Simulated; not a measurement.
# C$_{2}$H$_{3}$Si (charge +1): geometry relaxation

- system: C$_{2}$H$_{3}$Si, charge +1
- method: RKS PBE0-D4/def2-TZVP

Figures and captions count atoms from 1; the log counts them from 0 in places.

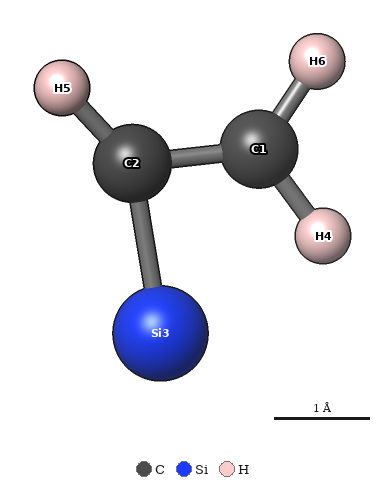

**Figure 1.** The structure as given in the input (ball-and-stick view, seen at a tilt; atoms are numbered from 1 in the order of the input). Bond lengths as drawn: C–C 1.36 Å, C–H 1.10 to 1.15 Å and C–Si 1.82 Å.

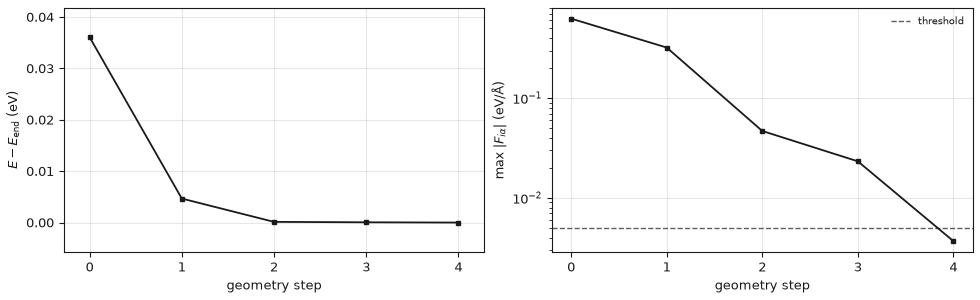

**Figure 2.** Progress of the relaxation, step by step (the first geometry is step 0 here and step 1 in the log).

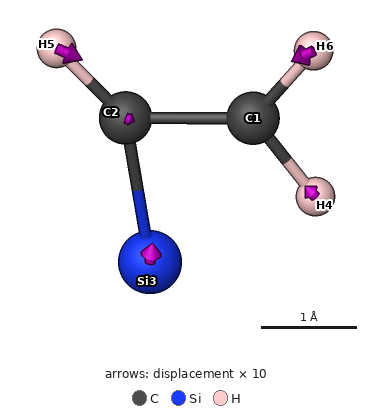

**Figure 3.** The starting structure with the displacements as pink arrows, magnified 10 times (ball-and-stick view, seen at a tilt). The two geometries are laid on each other by the best rigid fit. After 4 geometry steps the energy has fallen by 0.036 eV. The largest force component goes from 0.63 to 0.0037 eV/Å. H5 moves most after the best rigid fit: 0.031 Å. By element the largest moves are H 0.031 Å, Si 0.025 Å, C 0.011 Å. Among the contacts that change: C2–Si3 1.822 → 1.792 Å, C1–H6 1.109 → 1.090 Å, C2–H5 1.099 → 1.080 Å, C1–H4 1.148 → 1.130 Å. (Atoms are counted from 1 in the order of the input.)

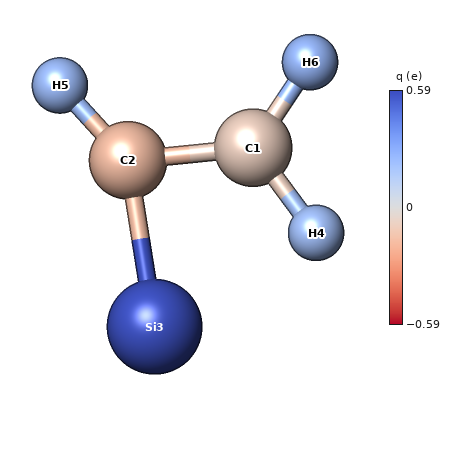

**Figure 4.** Mulliken charges, as the colour of each atom (ball-and-stick view, seen at a tilt; atoms are numbered from 1 in the order of the input). By element: C −0.16 to −0.08, Si +0.56 and H +0.21 to +0.24 e.

These pictures come from the run below.

## Input file
```yaml
crystal:
  periodic: [false, false, false]
  atoms:
    - {symbol: C, position_ang: [-0.144219, -0.944516, -0.705427]}
    - {symbol: C, position_ang: [0.327659, 0.300938, -0.448247]}
    - {symbol: Si, position_ang: [-0.631198, 0.214460, 1.098066]}
    - {symbol: H, position_ang: [-0.846153, -1.470996, 0.034591]}
    - {symbol: H, position_ang: [1.000690, 0.901270, -1.076959]}
    - {symbol: H, position_ang: [0.039176, -1.607025, -1.576127]}
basis:
  gaussian: {orbitals: def2-TZVP}
total_charge: 1
hamiltonian: {xc: pbe0, dispersion: d4}
relax: {f_tol: 0.005, max_steps: 200}
```

Command:
```bash
dft run in.yaml --threads 2 --pin off --events-out ev --progress --plain --max-ram 4352MiB
```

## Log
```
Functional definition: PBE0
  name "PBE0"
  cite "Adamo & Barone, J. Chem. Phys. 110, 6158 (1999) doi:10.1063/1.478522"
  cite "Perdew, Burke & Ernzerhof, Phys. Rev. Lett. 77, 3865 (1996) doi:10.1103/PhysRevLett.77.3865"
  parent pbe
  parameter a = 0.25
  parameter kappa = 0.804
  parameter beta = 0.06672455060314922
  exchange = (1 - a)*pbe_x(kappa = kappa, mu = beta*pi^2/3) + a*exact_x
  correlation = pbe_c(beta = beta)
760 factors; their error is unknown
mean field evaluation 1: about -9971.0909 eV, gradient 7.4e1 eV
mean field evaluation 2: about -9914.2465 eV, gradient 1.4e2 eV
mean field evaluation 4: about -9985.0521 eV, gradient 1.0e1 eV
mean field evaluation 8: about -9985.3414 eV, gradient 1.0e-1 eV
mean field evaluation 16: about -9985.3683 eV, gradient 6.3e-5 eV
mean field -9985.36827859 eV, -366.9555159124 hartree, gradient 9.8e-6 eV, S^2 0.000000; 0 other end points of the search recorded, 0 dependent functions left out
the calculation of the forces begins
reference -9985.36830410 eV, -366.9555168498 hartree; 14, 14 occupied and 103, 103 virtual orbitals, 760 factors
relax step   1: F+E_penalty+E_count = -9985.43946959 eV  Δ(F+E_penalty+E_count) = +0.000e0 eV  max|allowed force component| = 6.263e-1 eV/Å  Δτ_max = 0.0000 Å  (28 SCF iters, accepted)
these checks for a lower state are left out or cut short: starts, cluster_reference, orbital_swaps, neighbouring_geometries, increment
760 factors; their error is unknown
mean field -9985.39974070 eV, -366.9566721236 hartree, gradient 9.6e-6 eV, S^2 0.000000; 0 other end points of the search recorded, 0 dependent functions left out
the calculation of the forces begins
reference -9985.39976611 eV, -366.9566730575 hartree; 14, 14 occupied and 103, 103 virtual orbitals, 760 factors
relax step   2: F+E_penalty+E_count = -9985.47087929 eV  Δ(F+E_penalty+E_count) = -3.141e-2 eV  max|allowed force component| = 3.214e-1 eV/Å  Δτ_max = 0.0225 Å  (32 SCF iters, accepted)
these checks for a lower state are left out or cut short: starts, cluster_reference, orbital_swaps, neighbouring_geometries, increment
760 factors; their error is unknown
mean field evaluation 32: about -9985.4043 eV, gradient 9.4e-6 eV
mean field -9985.40432881 eV, -366.9568407337 hartree, gradient 9.4e-6 eV, S^2 0.000000; 0 other end points of the search recorded, 0 dependent functions left out
the calculation of the forces begins
reference -9985.40435417 eV, -366.9568416657 hartree; 14, 14 occupied and 103, 103 virtual orbitals, 760 factors
relax step   3: F+E_penalty+E_count = -9985.47541668 eV  Δ(F+E_penalty+E_count) = -4.537e-3 eV  max|allowed force component| = 4.687e-2 eV/Å  Δτ_max = 0.0122 Å  (31 SCF iters, accepted)
these checks for a lower state are left out or cut short: starts, cluster_reference, orbital_swaps, neighbouring_geometries, increment
760 factors; their error is unknown
mean field -9985.40442081 eV, -366.9568441144 hartree, gradient 9.3e-6 eV, S^2 0.000000; 0 other end points of the search recorded, 0 dependent functions left out
the calculation of the forces begins
reference -9985.40444617 eV, -366.9568450464 hartree; 14, 14 occupied and 103, 103 virtual orbitals, 760 factors
relax step   4: F+E_penalty+E_count = -9985.47549924 eV  Δ(F+E_penalty+E_count) = -8.256e-5 eV  max|allowed force component| = 2.327e-2 eV/Å  Δτ_max = 0.0011 Å  (32 SCF iters, accepted)
these checks for a lower state are left out or cut short: starts, cluster_reference, orbital_swaps, neighbouring_geometries, increment
760 factors; their error is unknown
mean field -9985.40447955 eV, -366.9568462732 hartree, gradient 9.3e-6 eV, S^2 0.000000; 0 other end points of the search recorded, 0 dependent functions left out
the calculation of the forces begins
reference -9985.40450491 eV, -366.9568472050 hartree; 14, 14 occupied and 103, 103 virtual orbitals, 760 factors
relax step   5: F+E_penalty+E_count = -9985.47555012 eV  Δ(F+E_penalty+E_count) = -5.088e-5 eV  max|allowed force component| = 3.692e-3 eV/Å  Δτ_max = 0.0030 Å  (32 SCF iters, accepted)
760 factors; their error is unknown
mean field evaluation 64: about -9985.4045 eV, gradient 2.8e-3 eV
mean field -9985.40447955 eV, -366.9568462732 hartree, gradient 9.3e-6 eV, S^2 0.000000; 1 other end points of the search recorded, 0 dependent functions left out
the calculation of the forces begins
reference -9985.40450491 eV, -366.9568472050 hartree; 14, 14 occupied and 103, 103 virtual orbitals, 760 factors
Total energy: -9985.47557547 eV, -366.9594590002 hartree
Atom 0 at    -0.144591    -0.938837    -0.699994 Å, force    -0.003595    -0.002807     0.003517 eV/Å
Atom 1 at     0.321926     0.291907    -0.446148 Å, force     0.000220    -0.000934    -0.002031 eV/Å
Atom 2 at    -0.620241     0.209744     1.075623 Å, force     0.000743     0.003105     0.001459 eV/Å
Atom 3 at    -0.835626    -1.461623     0.024637 Å, force     0.001655    -0.001498    -0.003692 eV/Å
Atom 4 at     0.983465     0.876228    -1.069146 Å, force     0.000390     0.001136     0.000931 eV/Å
Atom 5 at     0.041022    -1.583288    -1.559076 Å, force     0.000587     0.000998    -0.000184 eV/Å
Dipole moment:    -0.021316    -0.040766     0.001441 e Å
```

## Trajectory as extended XYZ (Å, eV, eV/Å), 5 frames, from step=1 to step=5
```
6
Properties=species:S:1:pos:R:3:forces:R:3 step=1 energy=-9985.43947
C    -0.1442   -0.9445   -0.7054    0.1133   0.2678   0.0348
C     0.3277    0.3009   -0.4482   -0.2701  -0.5128   0.0221
Si   -0.6312    0.2145    1.0981    0.3556  -0.0305  -0.6263
H    -0.8462   -1.4710    0.0346    0.2938   0.2485  -0.2859
H     1.0007    0.9013   -1.0770   -0.3986  -0.3701   0.3601
H     0.0392   -1.6070   -1.5761   -0.0940   0.3971   0.4952
6
Properties=species:S:1:pos:R:3:forces:R:3 step=2 energy=-9985.47088
C    -0.1428   -0.9408   -0.7047   -0.0235   0.0491   0.0817
C     0.3236    0.2930   -0.4482   -0.1216  -0.1109   0.1115
Si   -0.6253    0.2128    1.0868    0.1774  -0.0257  -0.3214
H    -0.8374   -1.4620    0.0274    0.0926   0.0666  -0.1003
H     0.9880    0.8839   -1.0702   -0.1042  -0.0935   0.0969
H     0.0398   -1.5928   -1.5651   -0.0207   0.1144   0.1317
6
Properties=species:S:1:pos:R:3:forces:R:3 step=3 energy=-9985.47542
C    -0.1436   -0.9395   -0.7022   -0.0359  -0.0145   0.0469
C     0.3217    0.2907   -0.4469    0.0175   0.0346  -0.0002
Si   -0.6198    0.2110    1.0760    0.0005  -0.0128  -0.0118
H    -0.8349   -1.4601    0.0246    0.0022  -0.0066  -0.0085
H     0.9830    0.8787   -1.0663    0.0053  -0.0030  -0.0111
H     0.0395   -1.5866   -1.5593    0.0104   0.0023  -0.0153
6
Properties=species:S:1:pos:R:3:forces:R:3 step=4 energy=-9985.47550
C    -0.1442   -0.9393   -0.7013   -0.0162  -0.0081   0.0233
C     0.3219    0.2912   -0.4468    0.0105   0.0180  -0.0024
Si   -0.6199    0.2104    1.0754   -0.0023  -0.0062  -0.0013
H    -0.8351   -1.4608    0.0248    0.0008  -0.0034  -0.0057
H     0.9834    0.8783   -1.0670    0.0013  -0.0055  -0.0076
H     0.0398   -1.5857   -1.5592    0.0059   0.0051  -0.0063
6
Properties=species:S:1:pos:R:3:forces:R:3 step=5 energy=-9985.47555
C    -0.1446   -0.9388   -0.7000   -0.0036  -0.0028   0.0035
C     0.3219    0.2919   -0.4461    0.0002  -0.0009  -0.0020
Si   -0.6202    0.2097    1.0756    0.0007   0.0031   0.0015
H    -0.8356   -1.4616    0.0246    0.0017  -0.0015  -0.0037
H     0.9835    0.8762   -1.0691    0.0004   0.0011   0.0009
H     0.0410   -1.5833   -1.5591    0.0006   0.0010  -0.0002
```

## Key numbers

- outcome: converged
- total energy: −9985.4756 eV
- mean-field energy: −9985.4045 eV
- dispersion energy: −0.0711 eV
- SCF solution under orbital rotations: stable
- largest force (length of the vector) at the end: 0.006 eV/Å
- hardware: 2 threads of Arm Neoverse V1, 23 GiB of memory available, shared host
- wall time: 11 s (CPU time 20 s)
- peak memory: 0.18 GiB
